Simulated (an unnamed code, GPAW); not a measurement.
## MoS3 (model structure): convergence and level of theory in optics

How far do the settings move the optical read-outs of MoS3 (model structure)? The cell was made here by substitution or stacking, whether or not such a phase is known. It was built so: All O replaced by S and W replaced by Mo in the Pm-3m structure of WO3. The cell is first relaxed with the unnamed code.

Main program and level: GPAW 26.7.0; DFT, PBE, plane-wave PAW (GPAW data sets), scalar-relativistic, RPA, optical limit.

## Step 1: Set-up

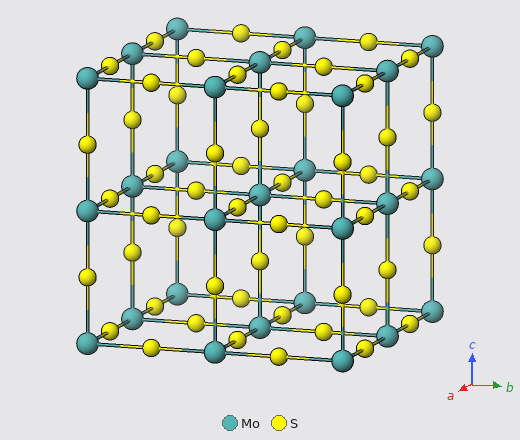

The starting structure, seen slightly off an axis (molybdenum teal, sulfur yellow). 2×2×2 cells are drawn. Some periodic images of atoms are drawn too.

## Step 2: Relaxation

The structure was built or cut out here, so it is relaxed before any spectrum is computed.

This step: DFT, PBE, plane-wave PAW, default files, scalar-relativistic, relaxation (unnamed code).

input.yaml

```yaml
crystal:
  lattice:
    - [4.84339554, 0.0, 0.0]
    - [0.0, 4.84339554, 0.0]
    - [0.0, 0.0, 4.84339554]
  atoms:
    - { symbol: Mo, position: [0.0, 0.0, 0.0] }
    - { symbol: S, position: [0.5, 0.0, 0.0] }
    - { symbol: S, position: [0.0, 0.5, 0.0] }
    - { symbol: S, position: [0.0, 0.0, 0.5] }
kpoints:
  mp_grid: { grid: [5, 5, 5] }
scf:
  occupations: { method: fermi_dirac, width: 0.05 }
hamiltonian:
  xc: pbe
output:
  forces: true
  stress: true
relax:
  f_tol: 0.02
  max_steps: 50
  cell: {}
```

Command:

```console
dft run input.yaml --threads 1 --pin off --max-ram 4096MiB --backend cpu --events-out ev --progress --plain --runs-dir out
```

Numbers of over 12 decimals in the logs are rounded to 6 here.

Output:

```text
Engine: dft, aarch64-unknown-linux-gnu
Pseudopotentials: kind: paw
Pseudopotential: Mo, paw, valence charge 14, recommended cutoff 420 eV (normal), Mo.paw
Pseudopotential: S, paw, valence charge 6, recommended cutoff 420 eV (normal), S.paw
Functional definition: PBE
  parameter kappa = 0.804
  parameter beta = 0.066725
  exchange = pbe_x(kappa = kappa, mu = beta*pi^2/3)
[...]
F+E_penalty+E_count = -7662.13628828 eV   max|allowed force component| = 1.952e-30 eV/Å   (the final SCF, on the basis selected at the relaxed cell)
  cell:  # Å, volume = 102.9087 Å³
    - [4.686163, 0, 0]
    - [0, 4.686163, 0.0]
    - [0, 0.0, 4.686163]
  atoms:
    - { symbol: Mo, position: [0, 0, 0] }
    - { symbol: S, position: [0.5, 0, 0] }
    - { symbol: S, position: [0, 0.5, 0] }
    - { symbol: S, position: [0, 0, 0.5] }
[key lines of the parts left out:]
SCF converged after 6 iterations
Free energy (F): -7662.136288 eV
Fermi energy:    5.096784 eV
P = ⅓ Tr σ = -0.0094 GPa (-0.094 kbar)
```

Run time: 8.8 s. Hardware: 1 thread of Arm Neoverse V1, shared host; peak memory 0.34 GiB.

Step by step:

| step | energy less that of the first step (eV) | largest force component (eV/Å) | pressure (GPa) | volume (Å³) |
| --- | --- | --- | --- | --- |
| 1 | 0.0000 | 0.0000 | -6.70 | 113.62 |
| 2 | -0.2345 | 0.0000 | 1.87 | 100.76 |
| 3 | -0.2462 | 0.0000 | -0.33 | 103.30 |
| 4 | -0.2466 | 0.0000 | -0.01 | 102.91 |
| 5* | -0.2460 | 0.0000 | -0.01 | 102.91 |

Relaxation steps marked * repeat the geometry before them on a plane-wave basis chosen anew for their cell, so energy and pressure can jump there.

Forces are held to the 48 operations that the run works with; a distortion that breaks them can't arise in this run.

```csv
"conventional cell, symmetrised",before,after,change
a (Å),4.843,4.686,-3.2 %
b (Å),4.843,4.686,-3.2 %
c (Å),4.843,4.686,-3.2 %
volume (Å³/atom),28.40,25.73,-9.4 %
```

The relaxed structure:

```
Mo S
1.0
     4.68616    0.00000    0.00000
     0.00000    4.68616    0.00000
     0.00000    0.00000    4.68616
Mo S
1 3
Direct
  0.00000 0.00000 0.00000
  0.50000 0.00000 0.00000
  0.00000 0.50000 0.00000
  0.00000 0.00000 0.50000
```

The relaxation ends with a pressure of -0.01 GPa.

## Step 3: Ground state

First the ground state: is it a metal or has it a gap?

This step: DFT, PBE, plane-wave PAW (GPAW data sets), scalar-relativistic, ground state (GPAW 26.7.0).

gs.py

```python
from ase import Atoms
from ase.dft.bandgap import bandgap
from gpaw import GPAW, PW, FermiDirac

atoms = Atoms(['Mo', 'S', 'S', 'S'],
              cell=[[4.686162756700, 0.000000000000, 0.000000000000],
                    [0.000000000000, 4.686162756700, 0.000000000000],
                    [0.000000000000, 0.000000000000, 4.686162756700]],
              scaled_positions=[[1.000000000000, 0.000000000000, 1.000000000000],
                                [0.500000000000, 1.000000000000, 1.000000000000],
                                [0.000000000000, 0.500000000000, 1.000000000000],
                                [0.000000000000, 0.000000000000, 0.500000000000]],
              pbc=[True, True, True])
atoms.calc = GPAW(mode=PW(500), xc='PBE', kpts={'size': (5, 5, 5), 'gamma': True},
                  occupations=FermiDirac(0.05), maxiter=150, txt='gs.txt')
print('energy (eV)', atoms.get_potential_energy())
print('Fermi level (eV)', atoms.calc.get_fermi_level())
print('valence electrons', atoms.calc.get_number_of_electrons())
print('gap (eV)', bandgap(atoms.calc, output=None)[0])
print('direct gap (eV)', bandgap(atoms.calc, direct=True, output=None)[0])
atoms.calc.write('gs.gpw')
```

Command:

```console
OMP_NUM_THREADS=1 python gs.py
```

Output:

```text
__  _  _
 | _ |_)|_||  |
 |__||  | ||/\| - 26.7.0

Versions:
  Python: 3.12.14
  ASE:    3.29.0
  Numpy:  2.5.5
  Scipy:  1.18.1
  Libxc:  7.0.0

Input parameters:
  mode=PW(ecut=500.0),
  kpts=MonkhorstPack(size=(5, 5, 5), gamma=True),
  maxiter=150,
  occupations=Occupations(name='fermi-dirac', width=0.05, fixmagmom=False),
  xc=XC(name='PBE')

Diagonalizing LCAO Hamiltonian
Converting LCAO to pw mode
[...]
| band index |      eig [eV] | occ [0-2] |
|          0 |       -58.797 |     2.000 |
|        ... |               |           |
|         11 |         1.748 |     2.000 |
|         12 |         1.748 |     2.000 |
[...]
|         22 |        10.330 |     0.000 |
|         23 |        10.945 |     0.000 |

No gap
No difference between direct/indirect transitions

--- standard output ---
energy (eV) -23.426100
Fermi level (eV) 3.543542
valence electrons 32.0
gap (eV) 0.0
direct gap (eV) 0.0
[key lines of the parts left out:]
Converged in 11 steps
Free energy:     -23.458583
dipole moment: (-47.691865, -47.691865, -47.691865)  # |e|*Ang
```

Read-outs, printed or worked out from the files:

```
energy       : -23.43 eV
Fermi energy : 3.544 eV
electrons    : 32
```

There are states at the Fermi level within the smearing, so the occupations stay smeared and the carriers get a Drude term.

## Step 4: Bands for the response

At the fixed density, many empty bands are solved on the mesh of the response, since the spectrum sums over them.

This step: DFT, PBE, plane-wave PAW (GPAW data sets), scalar-relativistic, bands at fixed density (GPAW 26.7.0).

nscf.py

```python
from ase.dft.bandgap import bandgap
from gpaw import GPAW, FermiDirac

calc = GPAW('gs.gpw').fixed_density(kpts={'size': (7, 7, 7), 'gamma': True}, nbands=71, convergence={'bands': 65},
                                    occupations=FermiDirac(0.05), txt='nscf.txt')
print('gap (eV)', bandgap(calc, output=None)[0])
print('direct gap (eV)', bandgap(calc, direct=True, output=None)[0])
print('top band over the Fermi level (eV)', min(calc.get_eigenvalues(kpt=k)[64] for k in range(len(calc.get_ibz_k_points()))) - calc.get_fermi_level())
calc.write('full.gpw', mode='all')
```

Command:

```console
OMP_NUM_THREADS=1 python nscf.py
```

Output:

```text
Diagonalizing LCAO Hamiltonian
Converting LCAO to pw mode
convergence criteria:
- Maximum integral of absolute [eigenst]ate change: 4e-08 eV^2 / valence electron
maximum number of iterations: 150

SCF iterations
|iter     |      energy | eigst |  dens |
|iter:   1||             | +3.62 |       |
|iter:   2||             | +2.39 |       |
|iter:   3||             | +1.33 |       |
[...]
|iter:  23||             | -6.80 |       |
|iter:  24||             | -7.24 |       |
|iter:  25||             | -7.57c|       |
SCF steps: 25
  __  _  _
 | _ |_)|_||  |
 |__||  | ||/\| - 26.7.0

Versions:
  Python: 3.12.14
  ASE:    3.29.0
  Numpy:  2.5.5
  Scipy:  1.18.1
  Libxc:  7.0.0

Input parameters:
  mode=PW(ecut=500.0),
  convergence={'bands': 65},
  gpts=array([25, 25, 25]),
  kpts=MonkhorstPack(size=(7, 7, 7), gamma=True),
  maxiter=150,
  nbands=71,
  occupations=Occupations(name='fermi-dirac', width=0.05, fixmagmom=False),
  parallel={},
  xc=XC(name='PBE')

--- standard output ---
gap (eV) 0.0
direct gap (eV) 0.0
top band over the Fermi level (eV) 28.629247
```

## Step 5: Dielectric function, RPA

Local fields let the induced charge screen the field inside the cell, which as a rule lowers ε, most along directions where the density is uneven.

This step: DFT, PBE, plane-wave PAW (GPAW data sets), scalar-relativistic, RPA, optical limit (GPAW 26.7.0).

df.py

```python
from gpaw.response.df import DielectricFunction

df = DielectricFunction('full.gpw', frequencies={'type': 'nonlinear', 'domega0': 0.03, 'omega2': 8},
                        ecut=60,
                        eta=0.15,
                        nbands=65,
                        rate=0.1,
                        txt='df.txt')
for direction in ['x']:
    df.get_dielectric_function(xc='RPA', direction=direction, filename=f'df_{direction}.csv')
```

Command:

```console
OMP_NUM_THREADS=1 python df.py
```

Output:

```text
Using integrator: PointIntegrator
NonLinearFrequencyDescriptor(from 0.000 to 93.938 eV, 535 points)
Nonperiodic BCs:  [False False False]
Using integrator: PointIntegrator
NonLinearFrequencyDescriptor(from 0.000 to 93.938 eV, 535 points)
Nonperiodic BCs:  [False False False]
Using integrator: PointIntegrator

Calculating chi0 body with:
    Ground state adapter containing:
    Number of spins: 1
    Number of kpoints: 343
    Number of irreducible kpoints: 20
    Number of completely occupied states: 13
    Number of partially occupied states: 21

[...]
Integral kind: spectral function wings

Calculating drude chi0 with:
    Number of frequency points:535
    Plasma frequency decay rate: 0.1 eV

    Ground state adapter containing:
    Number of spins: 1
    Number of kpoints: 343
    Number of irreducible kpoints: 20
    Number of completely occupied states: 13
    Number of partially occupied states: 21

Symmetries of q_c:
    Direct symmetries (Uq -> q): 48
    Indirect symmetries (TUq -> q): 0
In total 48 allowed symmetries.

20 groups of equivalent kpoints. 94.169096% reduction.

Integral kind: intraband
Plasma frequency:
[[1.55-0.j 0.  -0.j 0.  +0.j]
 [0.  +0.j 1.55-0.j 0.  +0.j]
 [0.  +0.j 0.  +0.j 1.55-0.j]]
```

The Im ε, E ∥ x has structure finer than the step of the table below, so its rows give means over 2 eV, whole bins alone (the curve runs from 0.305 to 21.9 eV). Peaks (eV: height): 1.2: 37.7.

Sum at mesh points, not converged in k. The Im ε, E ∥ x by photon energy; means over each step:

```
photon energy (eV)  Im ε, E ∥ x
                 2         12.4
                 4         4.94
                 6         2.23
                 8         1.63
                10         2.23
                12         1.34
                14         1.09
                16         1.08
                18        0.871
                20        0.695
```

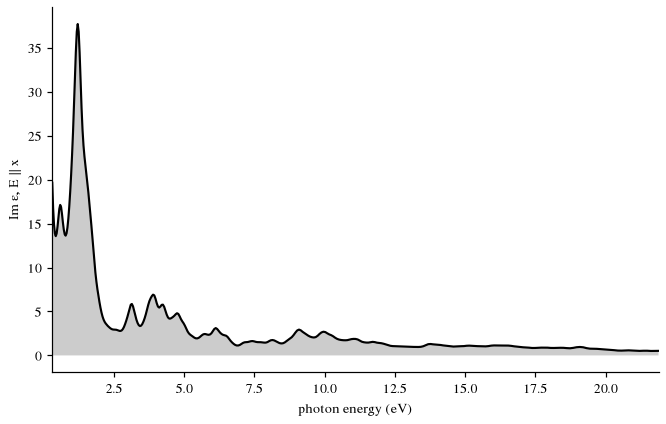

Im ε, E ∥ x against photon energy.

## Step 6: ALDA kernel

ALDA on top of RPA lets exchange and correlation respond too.

This step: DFT, PBE, plane-wave PAW (GPAW data sets), scalar-relativistic, linear-response TDDFT with the ALDA kernel, optical limit (GPAW 26.7.0).

df.py, as its differences from that of step 5:

```diff
@@ -9,2 +9,2 @@
 for direction in ['x']:
-    df.get_dielectric_function(xc='RPA', direction=direction, filename=f'df_{direction}.csv')
+    df.get_dielectric_function(xc='ALDA', direction=direction, filename=f'df_{direction}.csv')
```

Command:

```console
OMP_NUM_THREADS=1 python df.py
```

Output:

```text
Using integrator: PointIntegrator
NonLinearFrequencyDescriptor(from 0.000 to 93.938 eV, 535 points)
Nonperiodic BCs:  [False False False]
Using integrator: PointIntegrator
NonLinearFrequencyDescriptor(from 0.000 to 93.938 eV, 535 points)
Nonperiodic BCs:  [False False False]
Using integrator: PointIntegrator

Calculating chi0 body with:
    Ground state adapter containing:
    Number of spins: 1
    Number of kpoints: 343
    Number of irreducible kpoints: 20
    Number of completely occupied states: 13
    Number of partially occupied states: 21

[...]
Integral kind: spectral function wings

Calculating drude chi0 with:
    Number of frequency points:535
    Plasma frequency decay rate: 0.1 eV

    Ground state adapter containing:
    Number of spins: 1
    Number of kpoints: 343
    Number of irreducible kpoints: 20
    Number of completely occupied states: 13
    Number of partially occupied states: 21

Symmetries of q_c:
    Direct symmetries (Uq -> q): 48
    Indirect symmetries (TUq -> q): 0
In total 48 allowed symmetries.

20 groups of equivalent kpoints. 94.169096% reduction.

Integral kind: intraband
Plasma frequency:
[[1.55-0.j 0.  -0.j 0.  +0.j]
 [0.  +0.j 1.55-0.j 0.  +0.j]
 [0.  +0.j 0.  +0.j 1.55-0.j]]
```

The Im ε has structure finer than the step of the table below, so its rows give means over 1 eV, whole bins alone (the curve runs from 0.305 to 21.9 eV). Peaks (eV: height): base run 1.2: 37.7; ALDA kernel 1.2: 38.2.

The runs together. The Im ε by photon energy; means over each step:

| photon energy (eV) | base run | ALDA kernel |
| --- | --- | --- |
| 1 | 22.8 | 23.0 |
| 2 | 8.36 | 8.44 |
| 3 | 3.86 | 3.94 |
| 4 | 5.44 | 5.48 |
| 5 | 3.38 | 3.37 |
| 6 | 2.50 | 2.52 |
| 7 | 1.50 | 1.57 |
| 8 | 1.54 | 1.75 |
| 9 | 2.26 | 2.50 |
| 10 | 2.28 | 2.37 |
| 11 | 1.73 | 1.84 |
| 12 | 1.34 | 1.36 |
| 13 | 0.997 | 1.12 |
| 14 | 1.18 | 1.32 |
| 15 | 1.06 | 1.16 |
| 16 | 1.09 | 1.20 |
| 17 | 0.964 | 1.05 |
| 18 | 0.869 | 0.947 |
| 19 | 0.866 | 0.816 |
| 20 | 0.671 | 0.602 |
| 21 | 0.546 | 0.506 |

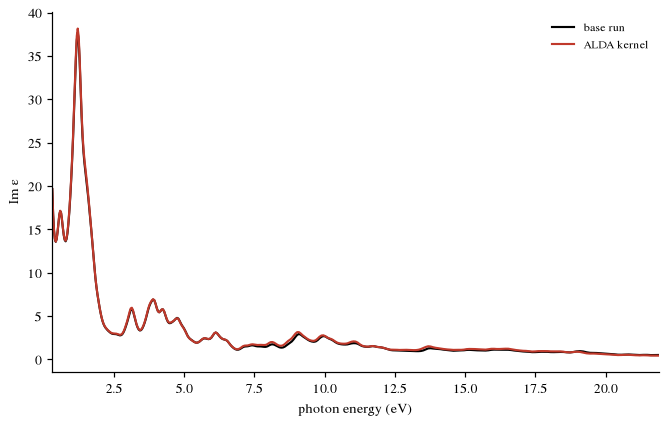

Im ε against photon energy.

## Step 7: What came out

**Reading.** The carriers' damping of 0.1 eV is typed, not computed; it shapes the response at the lowest energies. The run has no spin polarisation; magnetic order or correlation, untested here, could change the spectrum. In this version of GPAW the matrix elements of the optical limit are incomplete, which can lower ε − 1 by up to a tenth where first-row anions or d states rule, and shift it by more in d metals. GPAW's carrier term has the form −ωp²/(ω + i·rate)², which damps like twice the rate and fails at low energy, so the curves leave the lowest energies out. In the base run the sum runs over mesh points 0.19 Å⁻¹ apart with no interpolation, so peaks are partly noise of the mesh, and the Drude plasma energy, a sum over the Fermi surface, isn't converged.

[Machine, clock and banner lines and Python warnings are left out of the logs.]

[Logs are printed without paths, hosts, clocks, repeated set-up lines and the standing remarks that a program may print on its own settings, such as how far it seeks lower states.]

[Hosts, paths, dates, database ids (printed as entryN), source tags and the programs' standing remarks are cut or masked in the printed files.]
